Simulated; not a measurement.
# TlSi2: single-point calculation

The run: single-point calculation of TlSi2 (P6/mmm, 3 atoms in the cell). Method and program: DFT, PBE, plane waves, PAW, no spin polarisation.

The structure was made by swapping elements on the sites of another compound; it need not be a known phase. Figures and captions count atoms from 1; the log counts them from 0 in places.

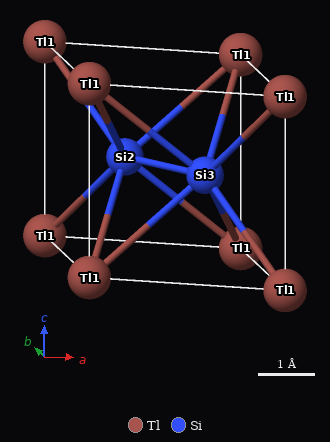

*The structure as given in the input (ball-and-stick view of the cell of the calculation, seen slightly off an axis; atoms are numbered from 1 in the order of the input).*

Input file
```yaml
crystal:
  lattice:
    - [3.6874620525, 0.0, 0.0]
    - [-1.8437310262, 3.1934358129, 0.0]
    - [0.0, 0.0, 3.5640669237]
  atoms:
    - { symbol: Tl, position: [0.0, 0.0, 0.0] }
    - { symbol: Si, position: [0.3333333333, 0.6666666667, 0.5] }
    - { symbol: Si, position: [0.6666666667, 0.3333333333, 0.5] }
basis:
  ecutwfc: 420
kpoints:
  mp_grid: { grid: [15, 15, 12] }
hamiltonian:
  xc: pbe
scf:
  occupations: { method: gaussian, width: 0.1 }
  mixing: { algorithm: broyden, beta: 0.5 }
output:
  forces: true
  eigenvalues: true
  stress: true
```

Launched with:
```bash
dft run input.yaml --threads 1 --pin off --max-ram 1331MiB --backend cpu --events-out ev --progress --plain --runs-dir out
```

Output
```
Engine: dft, x86_64-unknown-linux-gnu
Pseudopotentials: kind: paw
Pseudopotential: Tl, paw, valence charge 13, recommended cutoff 420 eV (normal), Tl.paw
Pseudopotential: Si, paw, valence charge 4, recommended cutoff 420 eV (normal), Si.paw
Functional definition: PBE
  parameter kappa = 0.804
  parameter beta = 0.06672455060314922
  exchange = pbe_x(kappa = kappa, mu = beta*pi^2/3)
  correlation = pbe_c(beta = beta)
Crystal: 3 atoms, lattice volume = 41.969 Å³
Basis set: ecut = 420 eV, 827 PW (Γ), exchange–correlation on 50×50×48 points (8 copies of the dense FFT grid, shifted against one another)
Bands: 15, of which v1, the nominal top of the filled ones, is band 11 counted from 1 (10 counted from 0)
Symmetry: 24 space group operations
Space group: P6/mmm (ITA 191), of the structure as read, at distance tolerance 3.5e-5 Å
k-points: 189 of 2700
Non-local potential: Tl, projectors of the file, l = 0: 2, l = 1: 2, l = 2: 2, l = 3: 1
Non-local potential: Si, projectors of the file, l = 0: 2, l = 1: 2, l = 2: 2
PAW form: soft (Blöchl's): semilocal exchange-correlation on the pseudo side does not see the compensation charge
PAW one-centre angular grid: Tl, 590 points (default); XC on 64 Gauss nodes
PAW one-centre angular grid: Si, 110 points (default); XC on 64 Gauss nodes
Initial density: superposition of atomic densities (neutral atoms: chi_scale 0, normalization atom), corrected by the library's trained network
Initial wavefunctions: pseudopotential atomic-orbital guess
Functional: x = pbe(κ = 0.804, μ = 0.2195149727645171), c = pbe(β = 0.06672455060314922)
SCF iter   1: F=—  HF=-12711.058658 eV  |F-HF|=—  |Δ(HF+E_count)|=         —  Δρ=4.17e-3  dr2=6.45e-3  ethr=1.77e-3  ⟨swp⟩=5.5  Hψ=16883  notcnv=0
preconditioner: auto → none  [metal: Δε(μ)=0.004 eV  Ē_g=13.037 eV  σ=0.100 eV  W_gap=0.02  n_scr=8 (ndim 8)  ℏωp=26.3 eV  f_vac=0.000  D(μ)=1.34/eV (n_scr^D=8)  sad-step TF]
SCF iter   2: F=—  HF=-12711.058142 eV  |F-HF|=—  |Δ(HF+E_count)|=   5.16e-4  Δρ=2.54e-3  dr2=2.55e-3  ethr=3.07e-5  ⟨swp⟩=1.4  Hψ=4871  notcnv=0  κ⁻¹=1.0e0(r=1)
SCF iter   3: F=—  HF=-12711.057766 eV  |F-HF|=—  |Δ(HF+E_count)|=   3.75e-4  Δρ=3.08e-4  dr2=3.05e-5  ethr=1.21e-5  ⟨swp⟩=2.4  Hψ=4668  notcnv=0  κ⁻¹=1.1e-2(r=2)
SCF iter   4: F=—  HF=-12711.057750 eV  |F-HF|=—  |Δ(HF+E_count)|=   1.64e-5  Δρ=1.53e-4  dr2=4.12e-6  ethr=1.45e-7  ⟨swp⟩=2.5  Hψ=4492  notcnv=0  κ⁻¹=7.0e-3(r=3)
SCF iter   5: F=—  HF=-12711.057747 eV  |F-HF|=—  |Δ(HF+E_count)|=   3.57e-6  Δρ=6.87e-5  dr2=7.50e-7  ethr=1.96e-8  ⟨swp⟩=2.6  Hψ=4559  notcnv=0  κ⁻¹=4.5e-4(r=4)
SCF iter   6: F=-12711.057746 eV  HF=-12711.057746 eV  |F-HF|=1.38e-8  |Δ(HF+E_count)|=   2.29e-7  Δρ=9.91e-6  dr2=2.07e-8  ethr=4.76e-10  ⟨swp⟩=4.1  Hψ=12785  notcnv=0
SCF 1 converged in 6 iterations: F = -12711.057746 eV  dr2 = 2.07e-8
  greatest PAW one-centre occupation: 0.959 electrons in one spin orbital (limit 2), on the Tl atom at site 0 (counted from 0), in its partial waves of l = 2
```

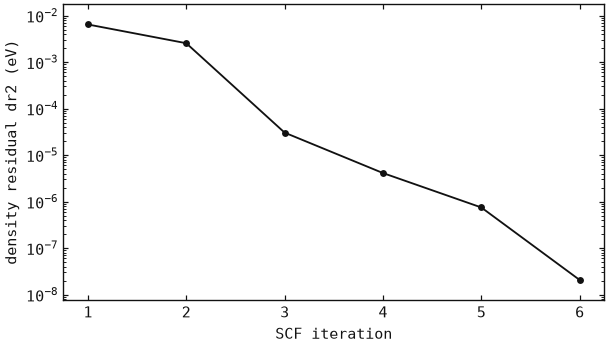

*Convergence of the self-consistent field: density residual dr2 against the SCF iteration.*

The residual falls at every step.

```
SCF converged after 6 iterations
Stability not checked: this state was not tested for a lower state beside it, because the mixer in use, unlike msr1, does not test its closes by its own steps (another_mixer; see scf.mixing.algorithm and scf.lower_state_search)
Free energy (F): -12711.057746 eV
Harris-Foulkes:  -12711.057746 eV  (|F-HF|=1.38e-8)
Internal energy: -12711.051076 eV  (E = F + TS)
E sigma→0 (E₀):  -12711.054411 eV
Entropy (-TS):   -0.006670 eV (-2.223 meV/atom)
Fermi energy:    15.889554 eV
--- Per-component energies (eV) ---
  E_band       = 138.529909
  E_kinetic    = 440.139810
  E_local      = -778.777409  (includes V_loc(G=0)·N_el)
  E_nonlocal   = 374.122164
  E_hartree    = 316.689482
  E_xc         = -351.479222
  E_vxc        = -249.542692  (∫ρ·V_xc dr)
  E_paw        = -11192.174360  (= ΣΔE_a)
  E_vpaw       = -280.791138  (= ΣTr[D̂ρ^β])
  E_aug_tail   = 0.000045  (compensation charges beyond the density's cutoff)
  E_ewald      = -1519.571586
  E_smearing   = -0.006670  (= −TS)
  E_closure    = 0.000000  (closes the sum)
  Σ components = -12711.057746   (vs F -12711.057746, Δ=0.00e0)
--- Forces (eV/Å), atoms counted from 1 ---
  atom   1  Tl    -0.00000000     0.00000000     0.00000000
  atom   2  Si    -0.00000000    -0.00000000     0.00000000
  atom   3  Si     0.00000000     0.00000000     0.00000000
  max |Σ_I F_I| component: 9.25e-18 eV/Å
--- Stress (GPa, compression-positive) ---
       76.499893      -0.000000       0.000000
       -0.000000      76.499893       0.000000
        0.000000       0.000000      55.232900
  P = ⅓ Tr σ = 69.4109 GPa (694.109 kbar)
--- Band table (eV; the first three rows and the last of 189) ---
  k-point 0: bands = ["0.0371", "3.0823", "3.2656", "3.2656", "3.5266", "3.5266", "11.5982", "13.2372", "13.2372", "13.6400", "14.8267", "14.8267", "15.9242", "20.4237", "23.3869"]
  k-point 1: bands = ["0.1211", "3.0998", "3.2729", "3.2729", "3.5048", "3.5048", "10.6064", "13.2198", "13.2198", "14.7182", "14.9618", "14.9618", "15.9982", "20.4771", "23.0879"]
  k-point 2: bands = ["0.3694", "3.1469", "3.2927", "3.2927", "3.4462", "3.4462", "9.1131", "13.1721", "13.1721", "15.3568", "15.3568", "16.2193", "16.4426", "20.6552", "22.3382"]
  k-point 188: bands = ["2.3281", "2.3281", "3.4511", "3.4511", "3.8265", "7.9528", "7.9807", "7.9807", "9.3218", "10.8005", "10.8005", "18.9096", "21.3302", "21.3302", "25.5678"]
```

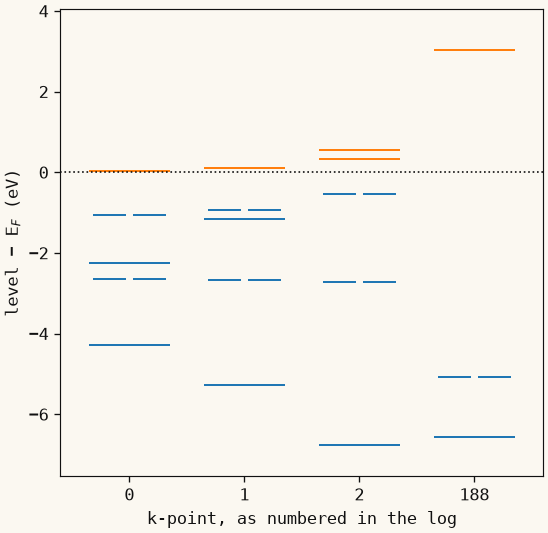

*Kohn–Sham levels near the Fermi level (dotted) at the few k-points that the log prints; levels within 0.02 eV of each other stand side by side.*

The system is metallic on the full mesh.

Key numbers

| quantity | value |
| --- | --- |
| outcome | converged |
| space group (tolerance 0.01 Å) | P6/mmm (191) |
| electrons treated | 21 |
| free energy | −12711.0577 eV |
| Fermi energy | 15.890 eV |
| gap on the k-point mesh | none (metallic) |
| pressure | 69.41 GPa |
| largest force (length of the vector) | under 0.001 eV/Å |
| hardware | 1 thread of an x86-64 CPU, shared host |
| wall time | 13 s |
| peak memory | 0.4 GiB |

Notes

Settings chosen away from the usual ones: scf.mixing.algorithm set to broyden; scf.mixing.beta set to 0.5. Spin–orbit coupling is left out, which matters for Tl. The cell is under a pressure of 69 GPa at this level, so it is not at its equilibrium volume.
